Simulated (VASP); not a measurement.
**A VASP study of Ag (Silver) (LDA): structure first, properties next**

How well does LDA reproduce what experiment finds for Ag (Silver)? The cell is relaxed first, and properties follow on it. The steps: relaxing cell and atoms (LDA), second relaxation, density, ELF and potential (LDA), band structure (LDA), total and projected DOS (LDA), core-level energies (LDA), independent-particle dielectric function (LDA), total energy, forces and stress (LDA), changed input and relaxing the atoms (LDA), changed input. Left out of this account: 1 further run (phonons: it ended without a result to show). The start is a cell from a database of measured crystal structures.

Main program and level: VASP 6.6.1; LDA; plane waves and PAW (Ag).

**Measured values to reproduce.**

“Polycyclic aromatic chains on metals and insulating layers by repetitive [3+2] cycloadditions” (2020, pmc:7083871) quotes from earlier work for Ag, fcc (bulk crystal): lattice constant a (cubic lattice constant, quoted experimental value used to build the …) 4.085 Å [literature experimental value quoted as input for the DFT slab; source and temperature …].

## 1. Starting point

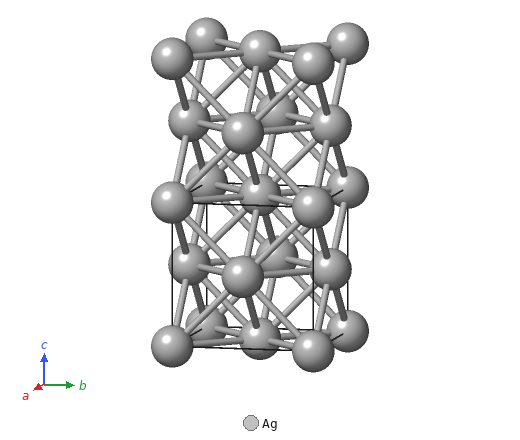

The starting structure, seen slightly off an axis (silver light grey). 1×1×2 cells are drawn. This picture shows the conventional cell, with its axes. Some periodic images of atoms are drawn too.

## 2. Relaxing cell and atoms (LDA)

Properties are meant for the cell that this level of theory prefers, so cell and atoms are relaxed first (ISIF = 3) until forces and stress are small; EDIFFG sets the threshold. LDA, the lowest rung, knows the local density alone.

Input file INCAR:

```
SYSTEM = Ag
PREC = Accurate
ENCUT = 400
EDIFF = 1E-06
NELM = 100
ISMEAR = 1
SIGMA = 0.2
LREAL = .FALSE.
ALGO = Normal
GGA = CA
NBANDS = 11
LORBIT = 11
LWAVE = .FALSE.
LCHARG = .FALSE.
KPAR = 2
IBRION = 2
NSW = 60
ISIF = 3
EDIFFG = -0.01
```

Input file POSCAR:

```
Ag
1.0
    0.0000000000      2.0427500000      2.0427500000
    2.0427500000      0.0000000000      2.0427500000
    2.0427500000      2.0427500000      0.0000000000
Ag
1
Direct
    0.0000000000      0.0000000000      0.0000000000
```

Input file KPOINTS:

```
Automatic mesh
0
Gamma
9 9 9
0 0 0
```

PAW data sets: Ag (LDA family, release 64).

Run with:

```console
$ mpirun -np 2 vasp_std
```

What it wrote:

```text
[banner, memory and clock lines left out]
running    2 mpi-ranks, on    1 nodes
 distrk:  each k-point on    1 cores,    2 groups
 distr:  one band on    1 cores,    1 groups

 POSCAR found type information on POSCAR Ag
 POSCAR found :  1 types and       1 ions
 LDA part: xc-table for (Slater(with rela. corr.)+CA(PZ))
 , standard interpolation
 POSCAR, INCAR and KPOINTS ok, starting setup
 FFT: planning ... GRIDC
 FFT: planning ... GRID_SOFT
 FFT: planning ... GRID
 WAVECAR not read
 entering main loop
       N       E                     dE             d eps       ncg     rms          rms(c)
DAV:   1     0.421898910331E+02    0.42190E+02   -0.47468E+03   794   0.719E+02
DAV:   2    -0.348781137808E+01   -0.45678E+02   -0.43402E+02   884   0.179E+02
DAV:   3    -0.408876836881E+01   -0.60096E+00   -0.60077E+00   874   0.221E+01
DAV:   4    -0.409059957195E+01   -0.18312E-02   -0.18311E-02   842   0.127E+00
DAV:   5    -0.409061531598E+01   -0.15744E-04   -0.15744E-04   863   0.102E-01    0.545E+00
DAV:   6    -0.379220458980E+01    0.29841E+00   -0.13025E+00   791   0.106E+01    0.340E+00
DAV:   7    -0.378169523813E+01    0.10509E-01   -0.79308E-03   881   0.815E-01    0.190E+00
DAV:   8    -0.377723681471E+01    0.44584E-02   -0.86775E-04   809   0.242E-01    0.689E-02
DAV:   9    -0.377724820541E+01   -0.11391E-04   -0.74791E-06   872   0.185E-02    0.134E-02
DAV:  10    -0.377724749115E+01    0.71426E-06   -0.18043E-06   836   0.107E-02
   1 F= -.37772475E+01 E0= -.37774460E+01  d E =-.377725E+01
 curvature:   0.00 expect dE= 0.000E+00 dE for cont linesearch  0.000E+00
 trial: gam= 0.00000 g(F)=  0.997E-63 g(S)=  0.985E-01 ort = 0.000E+00 (trialstep = 0.100E+01)
 search vector abs. value=  0.985E-01
 bond charge predicted
       N       E                     dE             d eps       ncg     rms          rms(c)
DAV:   1    -0.609033972089E+01   -0.23131E+01   -0.36903E+01   791   0.633E+01    0.103E+01
DAV:   2    -0.382969375902E+01    0.22606E+01   -0.98715E+00   794   0.292E+01    0.186E+00
DAV:   3    -0.379125663948E+01    0.38437E-01   -0.55884E-02   871   0.204E+00    0.115E+00
DAV:   4    -0.377868216151E+01    0.12574E-01   -0.19856E-02   821   0.817E-01    0.960E-02
DAV:   5    -0.377870269215E+01   -0.20531E-04   -0.23913E-04   833   0.152E-01    0.704E-02
DAV:   6    -0.377871776929E+01   -0.15077E-04   -0.10881E-05   862   0.278E-02    0.785E-03
DAV:   7    -0.377871832451E+01   -0.55522E-06   -0.28610E-07   558   0.524E-03
   2 F= -.37787183E+01 E0= -.37788887E+01  d E =-.147083E-02
 trial-energy change:   -0.001471  1 .order    0.005702   -0.098459    0.109863
 step:   0.5242(harm=  0.4726)  dis= 0.00000  next Energy=    -3.804084 (dE=-0.268E-01)
 bond charge predicted
       N       E                     dE             d eps       ncg     rms          rms(c)
DAV:   1    -0.429779157589E+01   -0.51907E+00   -0.84942E+00   788   0.322E+01    0.459E+00
DAV:   2    -0.382392293778E+01    0.47387E+00   -0.16732E+00   794   0.125E+01    0.180E+00
DAV:   3    -0.380799282974E+01    0.15930E-01   -0.40867E-02   891   0.186E+00    0.119E+00
DAV:   4    -0.380454611215E+01    0.34467E-02   -0.36029E-03   823   0.500E-01    0.101E-01
DAV:   5    -0.380452798953E+01    0.18123E-04   -0.24950E-04   863   0.120E-01    0.190E-02
DAV:   6    -0.380453503004E+01   -0.70405E-05   -0.46400E-06   838   0.182E-02    0.117E-03
DAV:   7    -0.380453504220E+01   -0.12161E-07   -0.16207E-07   430   0.363E-03
   3 F= -.38045350E+01 E0= -.38046460E+01  d E =-.272876E-01
 curvature:  -0.23 expect dE=-0.256E-05 dE for cont linesearch -0.256E-05
 trial: gam=-0.01043 g(F)=  0.141E-62 g(S)=  0.109E-04 ort = 0.104E-02 (trialstep = 0.905E+00)
 search vector abs. value=  0.131E-08
 reached required accuracy - stopping structural energy minimisation
```

Elapsed: 2.8 s, on 2 MPI ranks of Intel Xeon 6975P-C (Granite Rapids), shared host; peak memory 0.23 GiB.

The logs omit lines about the potential files and the build; timing stands in the text.

From OUTCAR (step 2):

```text
ion  position               nearest neighbor table
   1  0.000  0.000  0.000-

  LATTYP: Found a face centered cubic cell.
 ALAT       =     4.0855000000

 Subroutine GETGRP returns: Found 48 space group operations
 (whereof 48 operations were pure point group operations)

The static configuration has the point symmetry O_h .

 Found     35 irreducible k-points:

   k-points           NKPTS =     35   k-points in BZ     NKDIM =     35   number of bands    NBANDS=     11

   dimension x,y,z NGX =    20 NGY =   20 NGZ =   20
   dimension x,y,z NGXF=    40 NGYF=   40 NGZF=   40

   ENCUT  =  400.0 eV  29.40 Ry    5.42 a.u.   4.71  4.71  4.71*2*pi/ulx,y,z

   NELECT =      11.0000    total number of electrons

 k-points in reciprocal lattice and weights: Automatic mesh
   0.00000000  0.00000000  0.00000000       0.001
   0.11111111  0.00000000  0.00000000       0.011
   0.22222222  0.00000000  0.00000000       0.011
   0.33333333  0.00000000  0.00000000       0.011
   0.44444444  0.00000000  0.00000000       0.011
   0.11111111  0.11111111  0.00000000       0.008
   0.22222222  0.11111111  0.00000000       0.033
   0.33333333  0.11111111  0.00000000       0.033
   0.44444444  0.11111111  0.00000000       0.033
[...]
-0.33333333  0.44444444  0.11111111       0.033
  -0.33333333  0.44444444  0.22222222       0.033

 average (electrostatic) potential at core
       1 -70.4140

 E-fermi :   9.3238

 k-point     1 :       0.0000    0.0000    0.0000
  band No.  band energies     occupation
    ...
      2       4.0567      2.00000
      3       4.0567      2.00000
      4       4.0567      2.00000
      5       5.2344      2.00000
      6       5.2344      2.00000
      7      25.2118      0.00000
      8      29.0921      0.00000
      9      29.0921      0.00000
     10      29.0921      0.00000
     11      34.2746      0.00000

 k-point     2 :       0.1111    0.0000    0.0000
  band No.  band energies     occupation
    ...
      2       3.9683      2.00000
      3       4.1658      2.00000
      4       4.1658      2.00000
      5       5.1977      2.00000
      6       5.1977      2.00000
      7      25.1600      0.00000
      8      26.7885      0.00000
      9      29.3224      0.00000
     10      29.3224      0.00000
     11      33.5586      0.00000

 k-point     3 :       0.2222    0.0000    0.0000
  band No.  band energies     occupation
    ...
      2       4.0561      2.00000
      3       4.2919      2.00000
      4       4.2919      2.00000
      5       5.2871      2.00000
      6       5.2871      2.00000
      7      21.7651      0.00000
      8      26.0689      0.00000
      9      29.5524      0.00000
     10      29.5524      0.00000
     11      32.4442      0.00000

  Total       -0.0086913     -0.0086913     -0.0086913      0.0000000      0.0000000      0.0000000
  in kB       -0.8701223     -0.8701223     -0.8701223      0.0000000      0.0000000      0.0000000
  external PRESSURE =      -0.8701223 kB  Pullay stress =       0.0000000 kB

  energy-cutoff  :      400.00
  volume of cell :       16.00
      direct lattice vectors                 reciprocal lattice vectors
    -0.000000000  2.000145162  2.000145162    -0.249981856  0.249981856  0.249981856
     2.000145162  0.000000000  2.000145162     0.249981856 -0.249981856  0.249981856
     2.000145162  2.000145162  0.000000000     0.249981856  0.249981856 -0.249981856

 POSITION                                       TOTAL-FORCE (eV/Angst)
 -----------------------------------------------------------------------------------
      0.00000      0.00000      0.00000        -0.000000      0.000000      0.000000
 -----------------------------------------------------------------------------------
    total drift:                                0.000000      0.000000      0.000000

  FREE ENERGIE OF THE ION-ELECTRON SYSTEM (eV)
  ---------------------------------------------------
  free  energy   TOTEN  =        -3.8045350422 eV

  energy  without entropy=       -3.8048678326  energy(sigma->0) =       -3.80464597

 reached required accuracy - stopping structural energy minimisation

 total charge
# of ion       s       p       d       tot
------------------------------------------
    1        0.448   0.347   9.149   9.944

[... 3 further parts left out ...]
```

This run has no spin polarisation. Its electron count is odd, so without a moment it is a metal by construction. The k-mesh is coarse for a metal. The run keeps the 48 symmetry operations of its start, so it cannot find a distortion of lower symmetry.

Relaxation path:

```csv
step,energy less that of the first step (eV),largest force (eV/Å),pressure (GPa),volume (Å³)
1,0.0000,0.0000,-7.75,17.05
2,-0.0015,0.0000,9.77,15.09
3,-0.0273,0.0000,-0.09,16.00
```

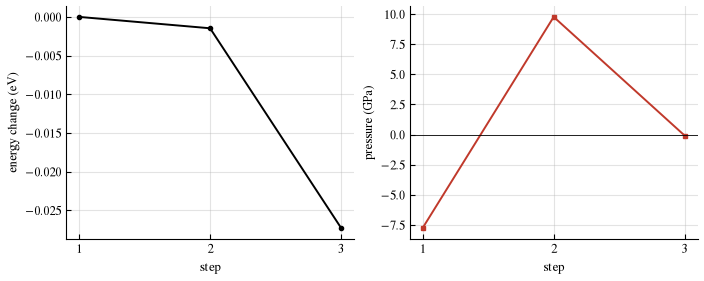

Energy and pressure along the relaxation.

```csv
"conventional cell, symmetrised",before,after,change
a (Å),4.085,4.000,-2.1 %
b (Å),4.085,4.000,-2.1 %
c (Å),4.085,4.000,-2.1 %
volume (Å³/atom),17.05,16.00,-6.1 %
```

Final coordinates:

```
Ag
1.0
     0.00000    2.00015    2.00015
     2.00015    0.00000    2.00015
     2.00015    2.00015    0.00000
Ag
1
Cartesian
  0.0000 0.0000 0.0000
```

This step gave:

* electrons: 11
* bands: 11
* irreducible k-points: 35
* symmetry operations: 48
* free energy (TOTEN): -3.805 eV
* energy at zero smearing: -3.805 eV
* Fermi energy: 9.324 eV
* pressure: -0.08701 GPa
* metallic: yes
* SCF cycles over all ionic steps: 24

It ends with forces that vanish by symmetry and a pressure of -0.09 GPa. The volume lies -6.1 % from that of the database's start, which holds the thermal and zero-point expansion of its experiment. LDA is known to overbind.

## 3. Second relaxation

A relaxation keeps the plane waves of the cell it began with, so it is repeated from the new cell, on a basis made for it. The mesh changes with the cell too.

INCAR is that of step 2.

Input file POSCAR:

```
Ag
1.0
    0.0000000000      2.0001451617      2.0001451617
    2.0001451617      0.0000000000      2.0001451617
    2.0001451617      2.0001451617      0.0000000000
Ag
1
Direct
    0.0000000000      0.0000000000      0.0000000000
```

Input file KPOINTS:

```
Automatic mesh
0
Gamma
10 10 10
0 0 0
```

Run with:

```console
$ mpirun -np 2 vasp_std
```

What it wrote:

```text
[... set-up lines as in an earlier step ...]
 entering main loop
       N       E                     dE             d eps       ncg     rms          rms(c)
DAV:   1     0.388759554484E+02    0.38876E+02   -0.47979E+03  1090   0.728E+02
DAV:   2    -0.357562720965E+01   -0.42452E+02   -0.40443E+02  1178   0.174E+02
DAV:   3    -0.409420600958E+01   -0.51858E+00   -0.51840E+00  1163   0.208E+01
DAV:   4    -0.409570689320E+01   -0.15009E-02   -0.15008E-02  1136   0.118E+00
DAV:   5    -0.409571824743E+01   -0.11354E-04   -0.11354E-04  1190   0.928E-02    0.652E+00
DAV:   6    -0.378300267900E+01    0.31272E+00   -0.12912E+00  1088   0.107E+01    0.400E+00
DAV:   7    -0.376994136352E+01    0.13061E-01   -0.97001E-03  1163   0.906E-01    0.218E+00
DAV:   8    -0.376479286755E+01    0.51485E-02   -0.93347E-04  1130   0.256E-01    0.777E-02
DAV:   9    -0.376480581272E+01   -0.12945E-04   -0.82929E-06  1151   0.211E-02    0.148E-02
DAV:  10    -0.376480521827E+01    0.59445E-06   -0.19162E-06  1150   0.105E-02
   1 F= -.37648052E+01 E0= -.37651981E+01  d E =-.376481E+01
 curvature:   0.00 expect dE= 0.000E+00 dE for cont linesearch  0.000E+00
 trial: gam= 0.00000 g(F)=  0.000E+00 g(S)=  0.420E-04 ort = 0.000E+00 (trialstep = 0.100E+01)
 search vector abs. value=  0.420E-04
 bond charge predicted
       N       E                     dE             d eps       ncg     rms          rms(c)
DAV:   1    -0.376572381965E+01   -0.91801E-03   -0.15183E-02  1085   0.133E+00    0.193E-01
DAV:   2    -0.376483085251E+01    0.89297E-03   -0.35390E-03  1070   0.563E-01    0.628E-02
DAV:   3    -0.376480933234E+01    0.21520E-04   -0.39594E-05  1178   0.559E-02    0.412E-02
DAV:   4    -0.376480331504E+01    0.60173E-05   -0.74757E-06  1100   0.194E-02    0.205E-03
DAV:   5    -0.376480331363E+01    0.14040E-08   -0.57298E-08   595   0.220E-03
   2 F= -.37648033E+01 E0= -.37651920E+01  d E =0.190464E-05
 trial-energy change:    0.000002  1 .order   -0.000001   -0.000042    0.000039
 step:   0.5166(harm=  0.5166)  dis= 0.00000  next Energy=    -3.764816 (dE=-0.109E-04)
 bond charge predicted
       N       E                     dE             d eps       ncg     rms          rms(c)
DAV:   1    -0.376503033972E+01   -0.22702E-03   -0.35626E-03  1076   0.644E-01    0.933E-02
DAV:   2    -0.376482109440E+01    0.20925E-03   -0.83428E-04  1067   0.273E-01    0.299E-02
DAV:   3    -0.376481633161E+01    0.47628E-05   -0.89076E-06  1160   0.264E-02    0.196E-02
DAV:   4    -0.376481499267E+01    0.13389E-05   -0.17566E-06  1094   0.931E-03    0.106E-03
DAV:   5    -0.376481499714E+01   -0.44743E-08   -0.12225E-08   544   0.102E-03
   3 F= -.37648150E+01 E0= -.37652057E+01  d E =-.977887E-05
 curvature:  -0.26 expect dE=-0.226E-06 dE for cont linesearch -0.226E-06
 trial: gam= 0.00000 g(F)=  0.352E-63 g(S)=  0.873E-06 ort =-0.606E-05 (trialstep = 0.903E+00)
 search vector abs. value=  0.873E-06
 reached required accuracy - stopping structural energy minimisation
```

Wall time 2.8 s (2 MPI ranks); peak memory 0.21 GiB.

OUTCAR, selected parts (step 3):

```text
  LATTYP: Found a face centered cubic cell.
 ALAT       =     4.0002903234

The static configuration has the point symmetry O_h .

 Found     47 irreducible k-points:

   k-points           NKPTS =     47   k-points in BZ     NKDIM =     47   number of bands    NBANDS=     11

   dimension x,y,z NGX =    18 NGY =   18 NGZ =   18
   dimension x,y,z NGXF=    36 NGYF=   36 NGZF=   36

   ENCUT  =  400.0 eV  29.40 Ry    5.42 a.u.   4.61  4.61  4.61*2*pi/ulx,y,z

   NELECT =      11.0000    total number of electrons

 E-fermi :   8.9955

 k-point     1 :       0.0000    0.0000    0.0000
  band No.  band energies     occupation
    ...
      2       4.0467      2.00000
      3       4.0467      2.00000
      4       4.0467      2.00000
      5       5.2236      2.00000
      6       5.2236      2.00000
      7      25.1868      0.00000
      8      29.0646      0.00000
      9      29.0646      0.00000
     10      29.0646      0.00000
     11      34.2418      0.00000

 k-point     2 :       0.1000    0.0000    0.0000
  band No.  band energies     occupation
    ...
      2       3.9711      2.00000
      3       4.1372      2.00000
      4       4.1372      2.00000
      5       5.1912      2.00000
      6       5.1912      2.00000
      7      25.2083      0.00000
      8      27.0315      0.00000
      9      29.2550      0.00000
     10      29.2550      0.00000
     11      33.7338      0.00000

  Total       -0.0024564     -0.0024564     -0.0024564     -0.0000000     -0.0000000     -0.0000000
  in kB       -0.2456077     -0.2456077     -0.2456077     -0.0000000     -0.0000000     -0.0000000
  external PRESSURE =      -0.2456077 kB  Pullay stress =       0.0000000 kB

  energy-cutoff  :      400.00
  volume of cell :       16.02
      direct lattice vectors                 reciprocal lattice vectors
    -0.000000000  2.000994431  2.000994431    -0.249875758  0.249875758  0.249875758
     2.000994431 -0.000000000  2.000994431     0.249875758 -0.249875758  0.249875758
     2.000994431  2.000994431 -0.000000000     0.249875758  0.249875758 -0.249875758

  FREE ENERGIE OF THE ION-ELECTRON SYSTEM (eV)
  ---------------------------------------------------
  free  energy   TOTEN  =        -3.7648149971 eV

  energy  without entropy=       -3.7659871048  energy(sigma->0) =       -3.76520570

 total charge
# of ion       s       p       d       tot
------------------------------------------
    1        0.446   0.345   9.151   9.942

[... 4 parts as in an earlier step ...]

[... 6 further parts left out ...]
```

CONTCAR:

```
Ag
   1.00000000000000
    -0.0000000000000000    2.0009944308182850    2.0009944308182850
     2.0009944308182850   -0.0000000000000000    2.0009944308182850
     2.0009944308182850    2.0009944308182850   -0.0000000000000000
  Ag
     1
Direct
     0.0000000000000000    0.0000000000000000    0.0000000000000000
```

Little changed from the start: no atom moved by 0.005 Å and no cell edge by 0.1 %.

This step gave:

```yaml
irreducible_k_points: 47
free_energy_toten: -3.765 eV
energy_at_zero_smearing: -3.765 eV
fermi_energy: 8.995 eV
pressure: -0.02456 GPa
scf_cycles_over_all_ionic_steps: 20
```

It ends with forces that vanish by symmetry and a pressure of -0.02 GPa. The volume moved by only 0.13 %, so the volume is settled.

(Part 1 of 3 ends here.)

[Lines on the potential files, build, host, timing and source positions are cut from VASP's logs without a mark.]

[Logs are printed without paths, hosts, clocks, repeated set-up lines and the standing remarks that a program may print on its own settings, such as how far it seeks lower states.]

[Hosts, paths, dates, database ids (printed as entryN), source tags and the programs' standing remarks are cut or masked in the printed files.]

[A measured line is paired with the nearest computed mode of its activity, which favours agreement.]

[In band tables of VASP the shares of atoms and orbitals are scaled to a sum of 1 inside the atoms' spheres.]
